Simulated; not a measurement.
C₆CrO₆: single-point calculation

System: C₆CrO₆ (Cr(CO)6).
Method: RKS wB97X-V/STO-3G.

The geometry was changed on purpose from one at this level: PBE-D4/def2-SVP. Figures and captions count atoms from 1; the log counts them from 0 in places.

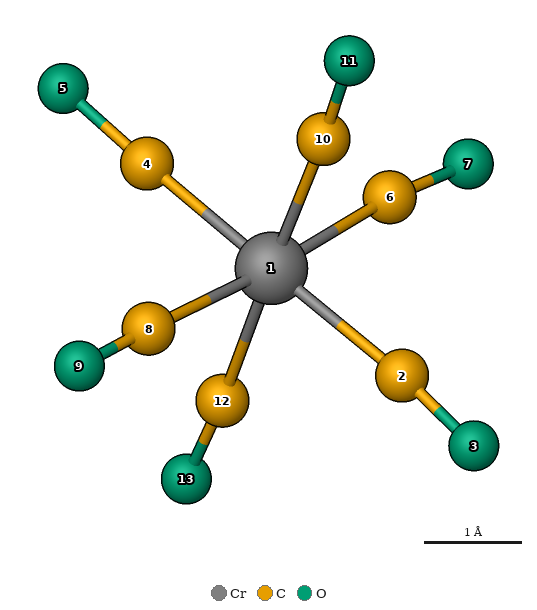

The structure (ball-and-stick view, seen at a tilt; atoms are numbered from 1 in the order of the input). Sticks mark near contacts.

**Input file**
```yaml
crystal:
  periodic: [false, false, false]
  atoms:
    - {symbol: Cr, position_ang: [-0.043633, 0.028889, 0.033885]}
    - {symbol: C, position_ang: [0.053456, 0.012580, 1.894885]}
    - {symbol: O, position_ang: [-0.020823, 0.004023, 3.038073]}
    - {symbol: C, position_ang: [0.004701, -0.062918, -1.829419]}
    - {symbol: O, position_ang: [0.001994, -0.042361, -3.084177]}
    - {symbol: C, position_ang: [1.886451, 0.063270, -0.050788]}
    - {symbol: O, position_ang: [3.076231, 0.024484, 0.005258]}
    - {symbol: C, position_ang: [-1.926360, 0.021198, -0.005602]}
    - {symbol: O, position_ang: [-2.989959, -0.015651, -0.010712]}
    - {symbol: C, position_ang: [0.021934, 1.861273, 0.018097]}
    - {symbol: O, position_ang: [-0.026165, 3.002439, -0.005625]}
    - {symbol: C, position_ang: [0.005600, -1.918545, 0.032731]}
    - {symbol: O, position_ang: [-0.031331, -3.075141, -0.009623]}
basis:
  gaussian: {orbitals: STO-3G}
hamiltonian: {xc: {name: wB97X-V}}
scf: {lower_state_search: full}
output: {forces: true}
```

Hardware: 4 threads of Intel Xeon @ 2.50GHz, 54 GiB of memory available, shared host.

Command:
```bash
dft run in.yaml --threads 4 --pin off --events-out ev --progress --plain --max-ram 9574MiB
```

**Log**
```
Functional definition: wB97X-V
  name "wB97X-V"
  cite "Mardirossian & Head-Gordon, Phys. Chem. Chem. Phys. 16, 9904 (2014) doi:10.1039/C3CP54374A"
  cite "Becke, J. Chem. Phys. 107, 8554 (1997) doi:10.1063/1.475007"
  cite "Vydrov & Van Voorhis, J. Chem. Phys. 133, 244103 (2010) doi:10.1063/1.3521275"
  parameter omega = 0.3/bohr
  parameter cx = 0.167
  parameter cx1 = 0.603
  parameter cx2 = 1.194
  parameter css0 = 0.556
  parameter css1 = -0.257
  parameter cos0 = 1.219
  parameter cos1 = -1.850
  parameter b = 6.0
  parameter c = 0.01
  exchange = spin_sum(e_x_unif_sr(omega)*poly(b97_u_x, 1 - cx, cx1, cx2)) + cx*exact_x_sr(omega) + exact_x_lr(omega)
  correlation = spin_sum(e_c_pw_same_spin*poly(b97_u_same, css0, css1))
      + integral(e_c_pw_opposite_spin*poly(b97_u_opposite, cos0, cos1)) + vv10(b, c)
1125 factors; integrals over basis functions are off by at most 1.3e-4 eV
298 factors; integrals over basis functions are off by at most 4.8e-7 eV
mean field evaluation 1: about -46323.5725 eV, gradient 1.4e2 eV
mean field evaluation 2: about -46323.5398 eV, gradient 1.4e2 eV
mean field evaluation 4: about -46359.4831 eV, gradient 4.8e1 eV
mean field evaluation 8: about -46368.4711 eV, gradient 4.1e0 eV
mean field evaluation 16: about -46368.5037 eV, gradient 2.4e-2 eV
mean field evaluation 32: about -46295.8962 eV, gradient 1.4e2 eV
mean field -46368.50367225 eV, -1704.0110802545 hartree, gradient 5.8e-5 eV, S^2 0.000000; 3 other end points of the search recorded, 0 dependent functions left out
the calculation of the forces begins
reference -46368.50367138 eV, -1704.0110802226 hartree; 54, 54 occupied and 24, 24 virtual orbitals, 1125 factors
Total energy: -46368.50367138 eV, -1704.0110802226 hartree
Atom 0 at    -0.043633     0.028889     0.033885 Å, force     2.309805    -1.171370    -1.162424 eV/Å
Atom 1 at     0.053456     0.012580     1.894885 Å, force    -0.316511     0.033311    -9.820111 eV/Å
Atom 2 at    -0.020823     0.004023     3.038073 Å, force    -0.157228    -0.076516     7.543037 eV/Å
Atom 3 at     0.004701    -0.062918    -1.829419 Å, force    -0.508780     0.433817    -2.010953 eV/Å
Atom 4 at     0.001994    -0.042361    -3.084177 Å, force     0.176595    -0.198161     4.783651 eV/Å
Atom 5 at     1.886451     0.063270    -0.050788 Å, force    -4.158153    -0.270240     0.475417 eV/Å
Atom 6 at     3.076231     0.024484     0.005258 Å, force     0.938303     0.099069    -0.161779 eV/Å
Atom 7 at    -1.926360     0.021198    -0.005602 Å, force    26.181081     0.738416     0.457152 eV/Å
Atom 8 at    -2.989959    -0.015651    -0.010712 Å, force   -23.687101    -0.724210    -0.263765 eV/Å
Atom 9 at     0.021934     1.861273     0.018097 Å, force    -0.421373   -10.238703     0.197205 eV/Å
Atom 10 at    -0.026165     3.002439    -0.005625 Å, force    -0.057892     8.200573    -0.158438 eV/Å
Atom 11 at     0.005600    -1.918545     0.032731 Å, force    -0.316925     8.417366     0.315260 eV/Å
Atom 12 at    -0.031331    -3.075141    -0.009623 Å, force     0.018179    -5.243352    -0.194251 eV/Å
Dipole moment:    -0.060410    -0.114890     0.139667 e Å
```

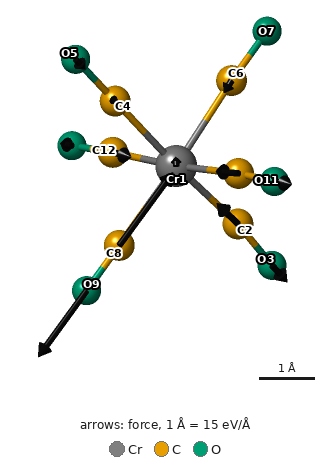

Forces on the atoms as black arrows (ball-and-stick view, seen at a tilt; atoms are numbered from 1 in the order of the input); the smallest are left out. The largest act on C8 (26.20 eV/Å); O9 (23.70 eV/Å); C10 (10.25 eV/Å); C2 (9.83 eV/Å), among others. The geometry is not a stationary point of this energy.

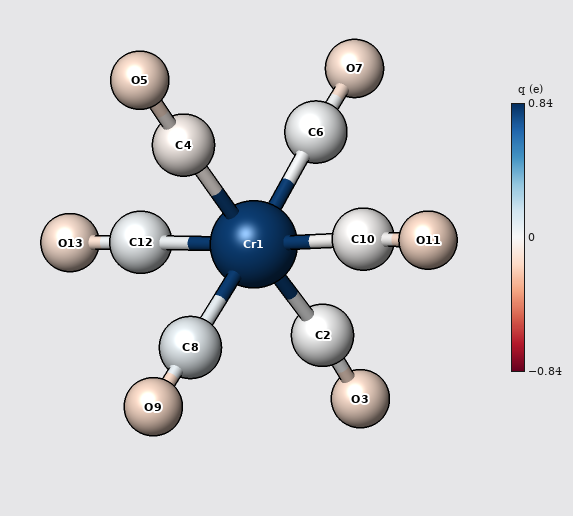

Mulliken charges, as the colour of each atom (ball-and-stick view, seen on its broad side; atoms are numbered from 1 in the order of the input). By element: Cr +0.80, C −0.04 to +0.06 and O −0.16 to −0.13 e.

**Results in brief**

| quantity | value |
| --- | --- |
| outcome | converged |
| total energy | −46368.5037 eV |
| SCF solution under orbital rotations | stable |
| largest force (length of the vector) | 26.195 eV/Å |
| dipole moment | 0.92 D |
| wall time | 18 s (CPU time 63 s) |
| peak memory | 0.41 GiB |
